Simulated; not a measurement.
# SiC: Re on a Si site, part 3 of 4

Aim: put Re on a Si site into a supercell of SiC, relax it, and see where its spin, its levels and any extra charge sit.

DFT PBE, scalar-relativistic, plane waves, PAW. Earlier steps stand in the parts before.

### 4 The neutral defect

Input file input.yaml:

```yaml
crystal:
  lattice:
    - [-4.614, 2.663894, 5.048]
    - [4.614, -2.663894, 5.048]
    - [4.614, 7.991682, -5.048]
  atoms:
    - { symbol: Re, position: [0.8236136558, 0.1546840821, -0.0002939371], spin: 0.4 }
    - { symbol: Si, position: [0.3369064127, 0.6705509796, -0.0001744635] }
    - { symbol: Si, position: [0.1751334991, 0.0021566424, 0.1694159266] }
    - { symbol: Si, position: [0.6690574916, 0.5075667876, 0.1687714779] }
    - { symbol: Si, position: [0.5028276306, 0.8364176422, 0.3338272677] }
    - { symbol: Si, position: [0.0066999387, 0.3400480621, 0.3380305706] }
    - { symbol: Si, position: [0.8364286967, 0.6692928681, 0.4996717807] }
    - { symbol: Si, position: [0.3366323154, 0.169461434, 0.5000362458] }
    - { symbol: Si, position: [0.1688065853, 0.5024134731, 0.6658347371] }
    - { symbol: Si, position: [0.6685339487, 0.0018504447, 0.6616501778] }
    - { symbol: Si, position: [0.5001461681, 0.3386478275, 0.8309388925] }
    - { symbol: Si, position: [0.0055480792, 0.8325789603, 0.8302620479] }
    - { symbol: Si, position: [0.4137178671, 0.0877224853, -0.0001476439] }
    - { symbol: Si, position: [0.9199966604, 0.5864810091, -0.0001108373] }
    - { symbol: Si, position: [0.7538997372, 0.9177534187, 0.1701144086] }
    - { symbol: Si, position: [0.2524834413, 0.4201093293, 0.1665741641] }
    - { symbol: Si, position: [0.0868181202, 0.7525150292, 0.3335914525] }
    - { symbol: Si, position: [0.5869131315, 0.2532867769, 0.3336074486] }
    - { symbol: Si, position: [0.4197774097, 0.5857770117, 0.499498234] }
    - { symbol: Si, position: [0.9201443807, 0.0861213002, 0.5002192747] }
    - { symbol: Si, position: [0.7530778578, 0.4187748992, 0.6661267491] }
    - { symbol: Si, position: [0.2531392759, 0.9195342882, 0.6661017711] }
    - { symbol: Si, position: [0.0857768054, 0.25338424, 0.8331708718] }
    - { symbol: Si, position: [0.5835599425, 0.7473504312, 0.8295212072] }
    - { symbol: C, position: [0.0264260153, 0.3599345281, -0.0001233218], spin: 0.2 }
    - { symbol: C, position: [0.5282016603, 0.8618225544, -0.0001688058] }
    - { symbol: C, position: [0.3574793275, 0.1914552588, 0.1682561501] }
    - { symbol: C, position: [0.8579196875, 0.6896584111, 0.1668390489] }
    - { symbol: C, position: [0.6898537253, 0.024373317, 0.3346726611] }
    - { symbol: C, position: [0.1913586396, 0.5243891443, 0.3337822969] }
    - { symbol: C, position: [0.024005421, 0.8571859685, 0.4997863323] }
    - { symbol: C, position: [0.5240795595, 0.3572585217, 0.4999226184] }
    - { symbol: C, position: [0.354968225, 0.689515207, 0.6650067359] }
    - { symbol: C, position: [0.8574406571, 0.1904739241, 0.6659378177] }
    - { symbol: C, position: [0.6909616569, 0.5226338948, 0.8328865575] }
    - { symbol: C, position: [0.1890525563, 0.0230609301, 0.8314602549] }
    - { symbol: C, position: [0.5908101082, 0.2824745521, -0.0001442767], spin: 0.2 }
    - { symbol: C, position: [0.1081624773, 0.7759398695, -0.0001648173] }
    - { symbol: C, position: [0.9498839682, 0.1039111101, 0.1800959624], spin: 0.2 }
    - { symbol: C, position: [0.4401661868, 0.6103954665, 0.1673529691] }
    - { symbol: C, position: [0.2758868902, 0.9394277837, 0.3351366785] }
    - { symbol: C, position: [0.77460704, 0.4405546044, 0.3332769035] }
    - { symbol: C, position: [0.6067787092, 0.7716351177, 0.4976496363] }
    - { symbol: C, position: [0.1089687192, 0.2738009643, 0.5020085734] }
    - { symbol: C, position: [0.9405803997, 0.6041305449, 0.6645487044] }
    - { symbol: C, position: [0.441182436, 0.1071068522, 0.6664200375] }
    - { symbol: C, position: [0.2726374809, 0.4428882834, 0.8323036742] }
    - { symbol: C, position: [0.769521333, 0.923417521, 0.8194832133], spin: 0.2 }
magnetization:
  spin_polarized: true
basis:
  ecutwfc: 420
  fft_grid_basis: typed
kpoints:
  mp_grid: { grid: [2, 2, 2] }
hamiltonian:
  xc: pbe
  pseudopotentials: { kind: paw }
scf:
  occupations: { method: gaussian, width: 0.05 }
output:
  forces: true
  stress: false
  eigenvalues: true
  bader: true
  write_density: true
  volumetric_format: npy
  populations: true
```

Started as:

```sh
$ dft run input.yaml --threads 4 --pin off --max-ram 10240MiB --backend cpu --events-out ev --progress --plain --runs-dir out
```

What it wrote:

```text
Warning: RAYON_NUM_THREADS=4 ignored (pool sized by the plan → 4); use --threads N
Engine: dft, x86_64-unknown-linux-gnu
Pseudopotentials: kind: paw
Pseudopotential: Re, paw, valence charge 15, recommended cutoff 420 eV (normal), Re.paw
Pseudopotential: Si, paw, valence charge 4, recommended cutoff 420 eV (normal), Si.paw
Pseudopotential: C, paw, valence charge 4, recommended cutoff 420 eV (normal), C.paw
Functional definition: PBE
  parameter kappa = 0.804
  parameter beta = 0.06672455060314922
  exchange = pbe_x(kappa = kappa, mu = beta*pi^2/3)
  correlation = pbe_c(beta = beta)
Crystal: 48 atoms, lattice volume = 496.368 Å³
Basis set: ecut = 420 eV, 9659 PW (Γ), exchange–correlation on 100×100×144 points (8 copies of the dense FFT grid, shifted against one another)
Bands: 151, of which v1, the nominal top of the filled ones, is band 102 counted from 1 (101 counted from 0)
Symmetry: 1 space group operations
Space group: P1 (ITA 1), of the structure as read, at distance tolerance 7.9e-5 Å
Magnetic group: BNS 1.1 (UNI 1), of the structure as read, at distance tolerance 7.9e-5 Å
k-points: 8
Non-local potential: Re, projectors of the file, l = 0: 3, l = 1: 2, l = 2: 2, l = 3: 1
Non-local potential: Si, projectors of the file, l = 0: 2, l = 1: 2, l = 2: 2
Non-local potential: C, projectors of the file, l = 0: 2, l = 1: 2, l = 2: 1
PAW form: soft (Blöchl's): semilocal exchange-correlation on the pseudo side does not see the compensation charge
PAW one-centre angular grid: Re, 590 points (default); XC on 64 Gauss nodes
PAW one-centre angular grid: Si, 110 points (default); XC on 64 Gauss nodes
PAW one-centre angular grid: C, 110 points (default); XC on 64 Gauss nodes
Initial density: superposition of atomic densities (chi_scale 0.1, normalization cell)
Starting moments: Σ|m| = 1.2 μB on 5 of 48 sites
Initial wavefunctions: pseudopotential atomic-orbital guess
Functional: x = pbe(κ = 0.804, μ = 0.2195149727645171), c = pbe(β = 0.06672455060314922)
SCF iter   1: F=—  HF=-31525.531975 eV  |F-HF|=—  |Δ(HF+E_count)|=         —  Δρ=7.39e-2 (↑7.29e-2 ↓7.39e-2)  dr2=1.32e2  dr2_m=9.20e-2  M=1.000 μB ∫|m|=1.017 μB  β_m=0.30  ethr=3.10e-3  ⟨swp⟩=6.0  Hψ=10847  notcnv=0  defer=215
Mixer restart at iter 1: flushing history
preconditioner: auto → Resta (q_TF=auto, 2.351 Å⁻¹)  ε∞=4.5  [insulator: Δε(μ)=0.051 eV  Ē_g=12.508 eV  σ=0.050 eV  W_gap=0.51  n_scr=102 (ndim 8)  ℏωp=23.3 eV  f_vac=0.000  D(μ)=7.46/eV (n_scr^D=32)  ε∞_Penn≈4.5]
spin=Collinear: Resta preconditioning applied to the charge; magnetization (m = ρ↑ − ρ↓) channel mixes plain (no charge-response kernel on spin).
SCF iter   2: F=—  HF=-31513.696368 eV  |F-HF|=—  |Δ(HF+E_count)|=    1.18e1  Δρ=4.23e-2 (↑4.15e-2 ↓4.23e-2)  dr2=4.17e1  dr2_m=5.27e-2  M=1.000 μB ∫|m|=1.026 μB  β_m=0.48  ethr=3.10e-3  ⟨swp⟩=2.9  Hψ=4493  notcnv=0  defer=678
preconditioner: auto → Kerker (q_TF=auto, 2.351 Å⁻¹)  [metal: Δε(μ)=0.031 eV  Ē_g=12.124 eV  σ=0.050 eV  W_gap=0.33  n_scr=102 (ndim 8)  ℏωp=23.3 eV  f_vac=0.000  D(μ)=9.49/eV (n_scr^D=52)]
spin=Collinear: Kerker preconditioning applied to the charge; magnetization (m = ρ↑ − ρ↓) channel mixes plain (no charge-response kernel on spin).
SCF iter   3: F=—  HF=-31518.485164 eV  |F-HF|=—  |Δ(HF+E_count)|=    4.79e0  Δρ=1.29e-2 (↑1.28e-2 ↓1.29e-2)  dr2=3.76e0  dr2_m=7.44e-3  M=1.000 μB ∫|m|=1.055 μB  β_m=0.74  ethr=3.10e-3  ⟨swp⟩=3.0  Hψ=4515  notcnv=0  defer=677
SCF iter   4: F=—  HF=-31518.915816 eV  |F-HF|=—  |Δ(HF+E_count)|=   4.31e-1  Δρ=2.78e-3 (↑2.78e-3 ↓2.70e-3)  dr2=3.86e-1  dr2_m=1.96e-4  M=1.000 μB ∫|m|=1.090 μB  β_m=0.87  ethr=1.85e-3  ⟨swp⟩=3.1  Hψ=3627  notcnv=0  defer=673
SCF iter   5: F=—  HF=-31518.982248 eV  |F-HF|=—  |Δ(HF+E_count)|=   6.64e-2  Δρ=8.95e-4 (↑8.95e-4 ↓8.87e-4)  dr2=3.54e-2  dr2_m=7.23e-6  M=1.000 μB ∫|m|=1.102 μB  β_m=0.94  ethr=1.90e-4  ⟨swp⟩=2.8  Hψ=3444  notcnv=0  defer=673
SCF iter   6: F=—  HF=-31518.983484 eV  |F-HF|=—  |Δ(HF+E_count)|=   1.24e-3  Δρ=2.78e-4 (↑2.78e-4 ↓2.66e-4)  dr2=7.65e-3  dr2_m=7.25e-6  M=1.000 μB ∫|m|=1.103 μB  β_m=0.97  ethr=1.75e-5  ⟨swp⟩=2.1  Hψ=4140  notcnv=0  defer=674
SCF iter   7: F=—  HF=-31518.983169 eV  |F-HF|=—  |Δ(HF+E_count)|=   3.15e-4  Δρ=1.37e-4 (↑1.22e-4 ↓1.37e-4)  dr2=2.06e-3  dr2_m=3.92e-6  M=1.000 μB ∫|m|=1.103 μB  β_m=0.98  ethr=3.77e-6  ⟨swp⟩=1.6  Hψ=3448  notcnv=0  defer=675
SCF iter   8: F=—  HF=-31518.982871 eV  |F-HF|=—  |Δ(HF+E_count)|=   2.98e-4  Δρ=7.89e-5 (↑6.53e-5 ↓7.89e-5)  dr2=3.22e-4  dr2_m=3.20e-6  M=1.000 μB ∫|m|=1.103 μB  β_m=0.99  ethr=1.01e-6  ⟨swp⟩=2.2  Hψ=2813  notcnv=0  defer=675
SCF iter   9: F=—  HF=-31518.982858 eV  |F-HF|=—  |Δ(HF+E_count)|=   1.33e-5  Δρ=3.79e-5 (↑2.64e-5 ↓3.79e-5)  dr2=3.63e-5  dr2_m=8.24e-7  M=1.000 μB ∫|m|=1.104 μB  β_m=1.00  ethr=1.59e-7  ⟨swp⟩=2.5  Hψ=4068  notcnv=0  defer=674
SCF iter  10: F=—  HF=-31518.982812 eV  |F-HF|=—  |Δ(HF+E_count)|=   4.58e-5  Δρ=1.44e-5 (↑8.97e-6 ↓1.44e-5)  dr2=5.38e-6  dr2_m=1.66e-7  M=1.000 μB ∫|m|=1.104 μB  β_m=1.00  ethr=1.79e-8  ⟨swp⟩=2.1  Hψ=3747  notcnv=0  defer=674
SCF iter  11: F=—  HF=-31518.982812 eV  |F-HF|=—  |Δ(HF+E_count)|=   3.38e-7  Δρ=4.40e-6 (↑3.77e-6 ↓4.40e-6)  dr2=5.43e-7  dr2_m=4.35e-9  M=1.000 μB ∫|m|=1.104 μB  β_m=1.00  ethr=2.65e-9  ⟨swp⟩=2.0  Hψ=4034  notcnv=0  defer=674
SCF iter  12: F=—  HF=-31518.982812 eV  |F-HF|=—  |Δ(HF+E_count)|=   7.59e-8  Δρ=1.28e-6 (↑1.17e-6 ↓1.28e-6)  dr2=6.60e-8  dr2_m=2.55e-10  M=1.000 μB ∫|m|=1.104 μB  β_m=1.00  ethr=2.68e-10  ⟨swp⟩=2.0  Hψ=3616  notcnv=0  defer=674
SCF iter  13: F=-31518.982812 eV  HF=-31518.982812 eV  |F-HF|=1.38e-8  |Δ(HF+E_count)|=   1.07e-8  Δρ=7.13e-7 (↑5.74e-7 ↓7.13e-7)  dr2=1.82e-8  dr2_m=1.78e-10  M=1.000 μB ∫|m|=1.104 μB  ethr=3.25e-11  ⟨swp⟩=12.3  Hψ=14595  notcnv=0
SCF 1 converged in 13 iterations: F = -31518.982812 eV  dr2 = 1.82e-8
SCF converged after 13 iterations
Magnetization: 1.0000 μB (102.0000 up, 101.0000 down)
Absolute magnetization: 1.1057 μB (∫|ρ↑−ρ↓|, with the PAW one-centre terms)
Spin contamination: 0.0125 ħ² per cell (⟨S²⟩ above its minimum at these occupations)
Per-site moments (μB) at R_I (Å): [(0.40052576457913214, 0.8186432404579245), (-2.068453869344343e-5, 0.77633430112017), (0.004595601234112515, 0.7721311247910576), (0.00432230872055252, 0.7719659217814534), (0.0007691024328954915, 0.7705599806998107), (0.003560209619088477, 0.7718683706322187), (-9.048860317202678e-5, 0.774899522622715), (-9.152929303551175e-5, 0.7749277676996679), (0.0007688733885623123, 0.7705941032760858), (0.0035660635324643885, 0.771876368838897), (0.004348366551092425, 0.7719640310350588), (0.004577478226474762, 0.772044029302601), (0.005298623392239152, 0.7732524093290182), (0.0032470271689683744, 0.7733411546818425), (0.005714598189723419, 0.7721221211457329), (0.004291897237953976, 0.7729840790436914), (0.00013132432243582535, 0.7752062823635619), (-2.4185405568084334e-5, 0.7749751786786698), (6.235715092820456e-5, 0.7742323468132567), (5.915188881153889e-5, 0.7742523387856706), (0.00013077574575916842, 0.7751821576215455), (-2.6576422024783397e-5, 0.7750121864335122), (0.004289678901199236, 0.7730101723963713), (0.005718178842638736, 0.7720535232129276), (0.009918817253374006, 0.7729840790436914), (-0.0010245081674360968, 0.783014920259548), (0.0029261998356309785, 0.7732524093290182), (0.0045158712042238525, 0.7721221211457329), (0.0024591104482103044, 0.773031067764544), (0.0010534562471219075, 0.7742323468132567), (0.00025267479714783606, 0.7760776846801181), (0.00025395334843973796, 0.7761274441424466), (0.002458013421498418, 0.7729434486270835), (0.0010305857842701504, 0.7742523387856706), (0.0045192816284663285, 0.7720535232129276), (0.0028948260545676075, 0.7732649958122144), (0.00577348596850917, 0.7719640310350588), (0.0026962838568565183, 0.7779627427860979), (0.006446923836388309, 0.7718683706322187), (0.0035645199238763885, 0.7715050702843778), (0.0014562299376041927, 0.770622370246171), (0.00013758238739259063, 0.7762722816143003), (0.0012495255311035483, 0.7705599806998107), (0.0012353794160056793, 0.7705943468901866), (0.0014560084057873856, 0.7705941032760858), (0.00013062922476885376, 0.7762415592380493), (0.0035930186097673663, 0.7714518761880131), (0.006449885493636299, 0.771876368838897)]
Free energy (F): -31518.982812 eV
Harris-Foulkes:  -31518.982812 eV  (|F-HF|=1.38e-8)
Internal energy: -31518.971022 eV  (E = F + TS)
E sigma→0 (E₀):  -31518.976917 eV
Entropy (-TS):   -0.011790 eV (-0.246 meV/atom)
Fermi energy:    11.658321 eV
--- Per-component energies (eV) ---
  E_band       = 480.505277
  E_kinetic    = 3766.296555
  E_local      = -4358.335000  (includes V_loc(G=0)·N_el)
  E_nonlocal   = 1273.922622
  E_hartree    = 1522.881720
  E_xc         = -2882.128182
  E_vxc        = -2883.762446  (∫ρ·V_xc dr)
  E_paw        = -22837.567976  (= ΣΔE_a)
  E_vpaw       = -363.384159  (= ΣTr[D̂ρ^β])
  E_aug_tail   = 0.000244  (compensation charges beyond the density's cutoff)
  E_ewald      = -8004.041007
  E_smearing   = -0.011790  (= −TS)
  E_closure    = 0.000000  (closes the sum)
  Σ components = -31518.982812   (vs F -31518.982812, Δ=0.00e0)
--- Forces (eV/Å), atoms counted from 1 ---
  atom   1  Re     0.00114473     0.01624346     0.02791970
  atom   2  Si     0.00097231     0.00145049    -0.01211467
  atom   3  Si     0.00651273    -0.00172539     0.00115953
  atom   4  Si    -0.00070058    -0.00071862     0.00100139
  atom   5  Si    -0.00047484     0.00054635     0.00258175
  atom   6  Si    -0.00199814    -0.00211976     0.00068409
  atom   7  Si     0.00104077    -0.00054064    -0.00025386
  atom   8  Si     0.00142170    -0.00522255     0.00032916
  atom   9  Si    -0.00264077    -0.00072545     0.00040548
  atom  10  Si     0.00070328    -0.00229739    -0.00228663
  atom  11  Si    -0.00028550    -0.00077100    -0.00110083
  atom  12  Si    -0.00024301    -0.00133334    -0.00186396
  atom  13  Si     0.00219372    -0.00020142     0.00486212
  atom  14  Si    -0.00097819    -0.00643580     0.00289645
  atom  15  Si     0.00098941     0.01052090     0.00397598
  atom  16  Si     0.00044203     0.00253736     0.00014779
  atom  17  Si    -0.00166313    -0.00064420     0.00118117
  atom  18  Si    -0.00132796     0.00241004    -0.00032135
  atom  19  Si    -0.00198766    -0.00218542    -0.00130684
  atom  20  Si     0.00041992    -0.00206980     0.00083235
  atom  21  Si    -0.00112484     0.00112334     0.00180573
  atom  22  Si    -0.00409482     0.00069145     0.00026258
  atom  23  Si     0.00227090    -0.00804115     0.00440074
  atom  24  Si    -0.00386927    -0.00219038     0.00296005
  atom  25  C     -0.00397574    -0.00013642    -0.02098530
  atom  26  C      0.00007369    -0.00077721     0.01360868
  atom  27  C     -0.00001821     0.00008564     0.00125997
  atom  28  C      0.00195948    -0.00066363     0.00063002
  atom  29  C     -0.00185699    -0.00055593    -0.00198281
  atom  30  C      0.00105698     0.00202951     0.00263117
  atom  31  C     -0.00035532     0.00131425     0.00093543
  atom  32  C     -0.00043178     0.00080265     0.00091715
  atom  33  C      0.00023692     0.00251629     0.00116071
  atom  34  C     -0.00384191     0.00019196     0.00073444
  atom  35  C      0.00287930    -0.00120581     0.00017605
  atom  36  C     -0.00269323     0.00024636     0.00202636
  atom  37  C      0.00306024    -0.00431827    -0.00714081
  atom  38  C      0.00066003     0.00192450    -0.00369191
  atom  39  C      0.00057261     0.00523530    -0.01639187
  atom  40  C      0.00225239    -0.00100102    -0.00003018
  atom  41  C      0.00062981    -0.00091316     0.00020792
  atom  42  C      0.00192281     0.00111060    -0.00009394
  atom  43  C      0.00128886    -0.00035651    -0.00036810
  atom  44  C      0.00232358     0.00117769    -0.00161014
  atom  45  C      0.00032337     0.00049586     0.00030507
  atom  46  C      0.00129722     0.00013715    -0.00012328
  atom  47  C      0.00006097     0.00261186    -0.00346155
  atom  48  C     -0.00414959    -0.00825137    -0.00687678
  max |Σ_I F_I| component: 5.77e-6 eV/Å
--- Band table (eV; the first three rows and the last of 16) ---
[... 4 lines left out ...]
--- Löwdin populations: 48 sites ---
  site symbol       q [e]    m [muB]
     0     Re     14.1305     0.7930
     1     Si      2.9296    -0.0015
     2     Si      2.9451     0.0117
     3     Si      2.9441     0.0111
     4     Si      2.9199     0.0015
     5     Si      2.9434     0.0095
     6     Si      2.9211    -0.0007
     7     Si      2.9212    -0.0007
     8     Si      2.9198     0.0015
     9     Si      2.9436     0.0095
    10     Si      2.9443     0.0112
    11     Si      2.9451     0.0116
    12     Si      2.9333     0.0109
    13     Si      2.9403     0.0063
    14     Si      2.9342     0.0108
    15     Si      2.9380     0.0106
    16     Si      2.9188    -0.0001
    17     Si      2.9207    -0.0005
    18     Si      2.9194    -0.0005
    19     Si      2.9194    -0.0005
    20     Si      2.9187    -0.0001
    21     Si      2.9207    -0.0005
    22     Si      2.9381     0.0106
    23     Si      2.9341     0.0108
    24      C      4.8982     0.0104
    25      C      4.9909    -0.0018
    26      C      4.9987     0.0042
    27      C      4.9984     0.0066
    28      C      5.0008     0.0034
    29      C      4.9977     0.0013
    30      C      4.9971     0.0002
    31      C      4.9971     0.0002
    32      C      5.0009     0.0034
    33      C      4.9977     0.0013
    34      C      4.9984     0.0066
    35      C      4.9987     0.0042
    36      C      4.8930     0.0027
    37      C      4.9906     0.0040
    38      C      4.8925     0.0041
    39      C      4.9909     0.0051
    40      C      4.9963     0.0019
    41      C      4.9963     0.0002
    42      C      4.9965     0.0015
    43      C      4.9965     0.0015
    44      C      4.9963     0.0019
    45      C      4.9962     0.0002
    46      C      4.9909     0.0051
    47      C      4.8926     0.0041
  spilling = 0.009622 (of n_electrons = 203.000000)
--- Bader charges: 48 sites ---
  site symbol  charge [e]  shift [e]    m [muB]
     0     Re      1.2018     0.0027     0.7175
     1     Si      2.7576     0.0154    -0.0004
     2     Si      2.7757     0.0157     0.0057
     3     Si      2.7761     0.0157     0.0053
     4     Si      2.8004     0.0161     0.0009
     5     Si      2.7769     0.0158     0.0045
     6     Si      2.7846     0.0158    -0.0002
     7     Si      2.7846     0.0158    -0.0002
     8     Si      2.8005     0.0161     0.0009
     9     Si      2.7767     0.0158     0.0045
    10     Si      2.7760     0.0157     0.0054
    11     Si      2.7759     0.0157     0.0056
    12     Si      2.7813     0.0163     0.0058
    13     Si      2.7670     0.0156     0.0043
    14     Si      2.7808     0.0158     0.0060
    15     Si      2.7678     0.0157     0.0058
    16     Si      2.7866     0.0154     0.0000
    17     Si      2.7858     0.0154    -0.0001
    18     Si      2.7866     0.0154     0.0000
    19     Si      2.7866     0.0154     0.0000
    20     Si      2.7866     0.0154     0.0000
    21     Si      2.7858     0.0154    -0.0001
    22     Si      2.7677     0.0157     0.0058
    23     Si      2.7811     0.0158     0.0060
    24      C     -2.3982     0.0136     0.0465
    25      C     -2.7431     0.0154    -0.0010
    26      C     -2.7905     0.0158     0.0054
    27      C     -2.7897     0.0154     0.0071
    28      C     -2.7876     0.0154     0.0038
    29      C     -2.7916     0.0158     0.0025
    30      C     -2.7837     0.0150    -0.0001
    31      C     -2.7836     0.0150    -0.0001
    32      C     -2.7879     0.0154     0.0037
    33      C     -2.7916     0.0158     0.0024
    34      C     -2.7897     0.0154     0.0071
    35      C     -2.7907     0.0158     0.0054
    36      C     -2.3623     0.0129     0.0347
    37      C     -2.7713     0.0152     0.0041
    38      C     -2.3613     0.0124     0.0362
    39      C     -2.7744     0.0161     0.0063
    40      C     -2.7876     0.0162     0.0025
    41      C     -2.7839     0.0150     0.0006
    42      C     -2.7872     0.0162     0.0023
    43      C     -2.7872     0.0162     0.0023
    44      C     -2.7877     0.0162     0.0025
    45      C     -2.7839     0.0150     0.0006
    46      C     -2.7743     0.0161     0.0063
    47      C     -2.3617     0.0124     0.0362
  estimated error of the sums over rays = 7.7e-4 e
```

It took 2.4 min on 4 threads of Intel Xeon Gold 6455B (Sapphire Rapids), shared host; peak memory 2.5 GiB.

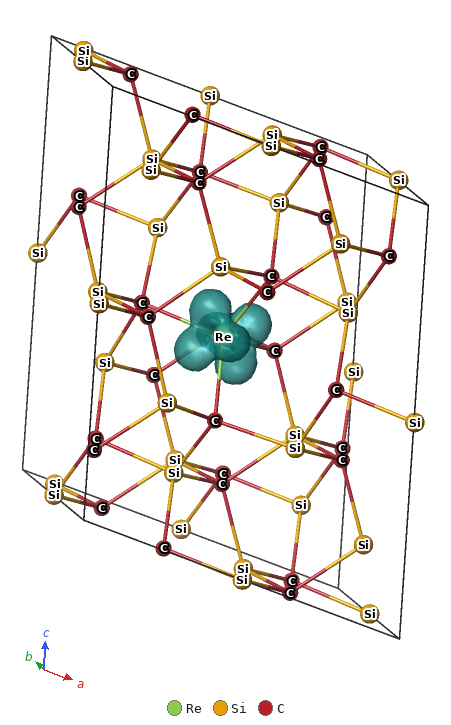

Spin density (up less down): teal surfaces at +0.1 (nothing reaches −0.1) e/Å³, in the supercell (defect at the centre) seen slightly off an axis.

**How large is the moment, and where does it sit?**

The supercell carries 1.0 μB.
The unpaired spin is localised: about 90 % lies on the atoms within 3.2 Å of the site, which are 40 % of all atoms; mostly on the Re atom at the site (65 %) and four C atoms 2.0 Å from the site (20 % together).

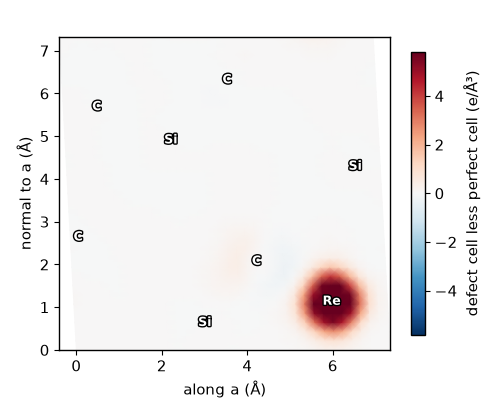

Density of the defect cell less that of the perfect one in a lattice plane of the grid's cell (edges 7.34 and 7.34 Å, at 1.000 of the third edge), which holds Re and Si and C; moved atoms show as pairs of gain and loss.

(Part 3 of 4 ends here.)
